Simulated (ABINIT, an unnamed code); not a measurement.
Two runs on CsCaH3 (Pm-3m).

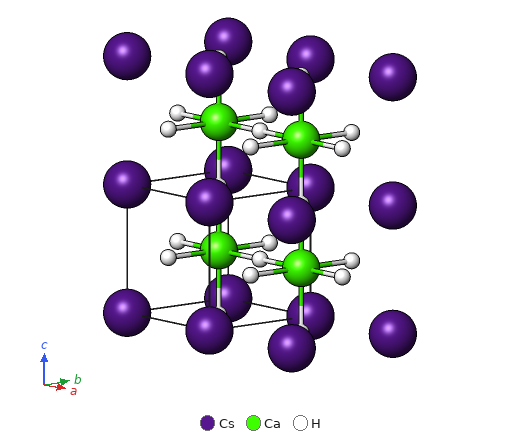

The structure (caesium purple, calcium green, hydrogen white). 2×1×2 cells are drawn. Some periodic images of atoms are drawn too.

The structure is cubic, space group Pm-3m (No. 221). Conventional cell: a = 4.621 Å, b = 4.621 Å, c = 4.621 Å, α = 90.00°, β = 90.00°, γ = 90.00°. Nearest to Cs lie 12 H at 3.27 Å. Nearest to Ca lie 6 H at 2.31 Å. H has 2 Ca at 2.31 Å and 8 H at 3.27 Å and 4 Cs at 3.27 Å nearest. Farther neighbours are not listed.

```
Cs Ca H
1.0
     4.62119    0.00000    0.00000
     0.00000    4.62119    0.00000
     0.00000    0.00000    4.62119
Cs Ca H
1 1 3
Direct
  0.00000 0.00000 0.00000
  0.50000 0.50000 0.50000
  0.50000 0.00000 0.50000
  0.00000 0.50000 0.50000
  0.50000 0.50000 0.00000
```

The cell and positions are those that the Materials Project relaxed with its own functionals (PBE, PBE+U or r2SCAN), kept fixed. Spin-orbit coupling is left out unless a run names it.

The first (ABINIT, G0W0 on LDA, norm-conserving files, 2×2×2 mesh, 76 bands, screening to 114.3 eV, Godby-Needs plasmon pole) moved the gap on the mesh from 2.81 eV to 5.09 eV.

Question: What gap does the second give (unnamed code, G0W0 on LDA, norm-conserving files, 2×2×2 mesh, 76 bands, screening to 114.29 eV, Godby-Needs plasmon pole)?

5.07 eV, that is −0.02 eV from the first. The unnamed code solves the quasiparticle equation, where the first program linearises it; linearised, the unnamed code gives 5.097 eV. The starting gaps are 2.810 eV and 2.787 eV, so the corrections differ by +0.007 eV. No run here separates the causes.

In the G0W0 run levels were corrected at 2 k points alone, so a gap called «on the mesh» is the least over those, and an edge elsewhere would be missed.

The 2×2×2 mesh is coarse for this cell (its supercell is 9 Å along the shortest edge). The RPA ε∞ on it, from the LDA start, is 4.38; such meshes misread the long-range screening, most where the gap is narrow.

Wall times in the study that this comes from, which may hold more runs than are used here (LDA, CsCaH3, 5 atoms), all on 1 thread of Arm Neoverse V2, shared host:

| program | run | k-mesh | cutoff | bands | empty bands | screening cutoff | frequencies | wall time |
| --- | --- | --- | --- | --- | --- | --- | --- | --- |
| unnamed code | G0W0 | 2×2×2 | 843.5 eV | – | 65 | 114.3 eV | plasmon pole | 7.3 s |

Each time is that of one step. Some steps read the files of earlier runs, which need not all be listed here.

[Paths, hosts, dates, memory and timing lines, banners, echoed tables and standing remarks are left out of the program output.]

[Logs are printed without paths, hosts, clocks, repeated set-up lines and the standing remarks that a program may print on its own settings, such as how far it seeks lower states.]

[Runs of the session that timed out or met a known fault of the program may be left out.]

[Hosts, paths, dates, database ids (printed as entryN), source tags and the programs' standing remarks are cut or masked in the printed files.]

[G0W0 gaps are taken among the corrected bands and points alone; a level outside them can change the order at an edge.]

[Where the unnamed code stands beside ABINIT at settings called matched, ABINIT's density can come from a denser mesh and the files from another edition; pairs whose starting gaps differed by over 0.03 eV were left out, so agreement reads better than it is.]
